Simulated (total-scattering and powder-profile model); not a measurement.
# How small particles of Ag₃SBr scatter

Ag₃SBr, orthorhombic, space group Fmm2 (No. 42); a = 9.602 Å, b = 9.811 Å and c = 9.928 Å (computed by DFT). The scattering of X-rays by spheres cut from this crystal, 1.6, 2 and 2.4 nm across, was summed over all pairs of atoms (Debye's formula). The particles keep the crystal's positions; real surfaces would relax.

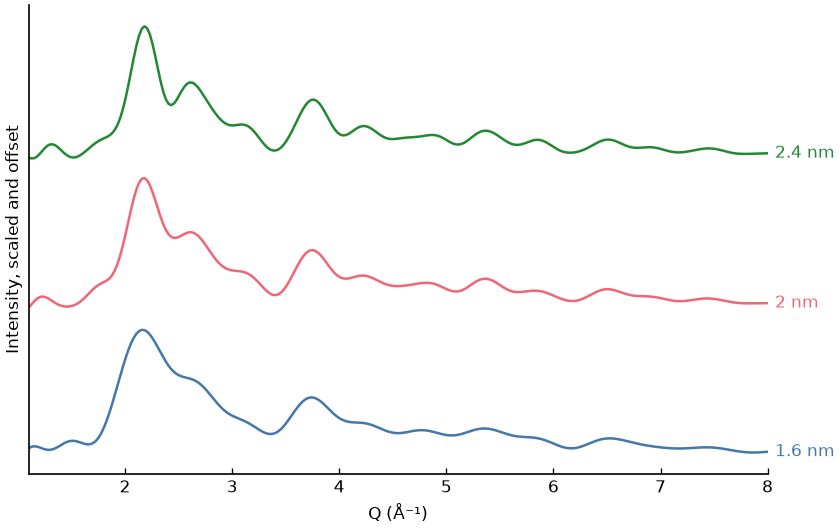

The strongest peak of the largest particle stands at 2.18 Å⁻¹. Its width at half height, counted from the valleys beside it, shrinks from 0.34 Å⁻¹ at 2 nm to 0.28 Å⁻¹ at 2.4 nm. A sphere of diameter D gives peaks about 7/D wide, 0.29 Å⁻¹ for 2.4 nm. The smallest particle has only 97 atoms, the largest 309. With so few, the lines of the crystal become broad humps. The structure is taken as given: this run doesn't tell whether it is the form that the compound takes at room conditions.
